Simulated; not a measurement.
The system is NaFeAs, space group P4/nmm.

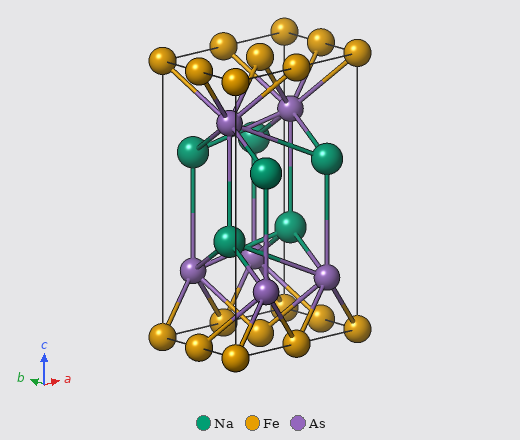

The structure (sodium teal, iron orange, arsenic purple). Bonds to atoms that aren't drawn are left out. Some periodic images of atoms are drawn too.

```yaml
crystal:
  lattice:
    - [7.75354, 0.00000, 0.00000]
    - [3.87677, 3.87677, 0.00000]
    - [0.00000, 0.00000, 7.32217]
  atoms:
    - { symbol: Na, position: [0.75000, 0.50000, 0.35718] }
    - { symbol: Na, position: [0.25000, 0.50000, 0.35718] }
    - { symbol: Na, position: [0.25000, 0.00000, 0.64282] }
    - { symbol: Na, position: [0.75000, 0.00000, 0.64282] }
    - { symbol: Fe, position: [0.00000, 0.00000, 0.00000] }
    - { symbol: Fe, position: [0.50000, 0.00000, 0.00000] }
    - { symbol: Fe, position: [0.00000, 0.50000, 0.00000] }
    - { symbol: Fe, position: [0.50000, 0.50000, 0.00000] }
    - { symbol: As, position: [0.25000, 0.00000, 0.21372] }
    - { symbol: As, position: [0.75000, 0.00000, 0.21372] }
    - { symbol: As, position: [0.75000, 0.50000, 0.78628] }
    - { symbol: As, position: [0.25000, 0.50000, 0.78628] }
```

Method: PBE; plane-wave spin-polarised DFT, collinear, default PAW files, self-consistent single point. Run with cutoff 420 eV, 5×10×6 k-mesh, Fermi-Dirac occupations, smearing width 0.1 eV, initial order antiferro q=(1/2,1/2,0) +-+-, supercell matrix ([2, 0, 0], [1, 1, 0], [0, 0, 1]), start orbitals atoms, starting moments 0 0 0 0 2.8 -2.8 2.8 -2.8 0 0 0 0 μB. Functional: PBE. The cell is a computed entry of a database, at its computed volume; whether it is the phase that this substance takes at low temperature was not checked, so the results belong to this structure alone.

Question: Predict the site moment.

Opposed moments of equal size cancel, so the cell has no net moment. Symmetry leaves 3 kinds of site among the 12 atoms, and equivalent atoms carry values of equal size. Of the site moment by atom, the largest in size is 2.36 μB, on Fe5.

Site moment by atom:

| atom | site moment (μB) |
| --- | --- |
| Na1 | 0.00 |
| Na2 | 0.00 |
| Na3 | 0.00 |
| Na4 | 0.00 |
| Fe5 | 2.36 |
| Fe6 | -2.36 |
| Fe7 | 2.36 |
| Fe8 | -2.36 |
| As9 | 0.00 |
| As10 | 0.00 |
| As11 | 0.00 |
| As12 | 0.00 |

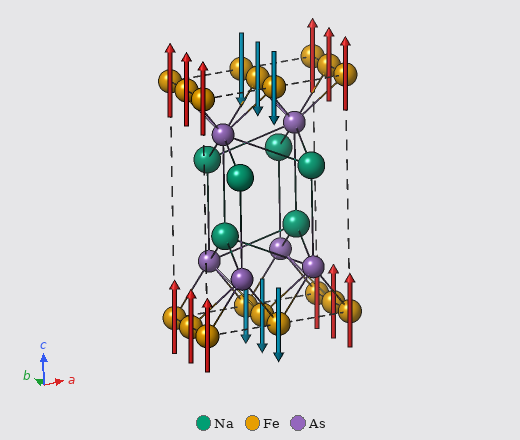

Site moment as arrows, the longest 2.36 μB. Up and down stand for the sign. Arrows give size and sign along the axis of quantisation, drawn up and down the page. The two directions have two colours.

The run (SCF, PBE, spin-polarised, NaFeAs, 12 atoms, k-mesh 5×10×6, cutoff 420 eV) took 52 s on 4 threads of Arm Neoverse V1, shared host.

[Logs and program files are shortened in this print: banners, set-up blocks, solver, clock and traceback lines can be left out without a mark of their own.]

[Logs are printed without paths, hosts, clocks, repeated set-up lines and the standing remarks that a program may print on its own settings, such as how far it seeks lower states.]

[Hosts, paths, dates, database ids (printed as entryN), source tags and the programs' standing remarks are cut or masked in the printed files.]

[Where a cell is said to come from a database of computed structures, the database is the Materials Project.]
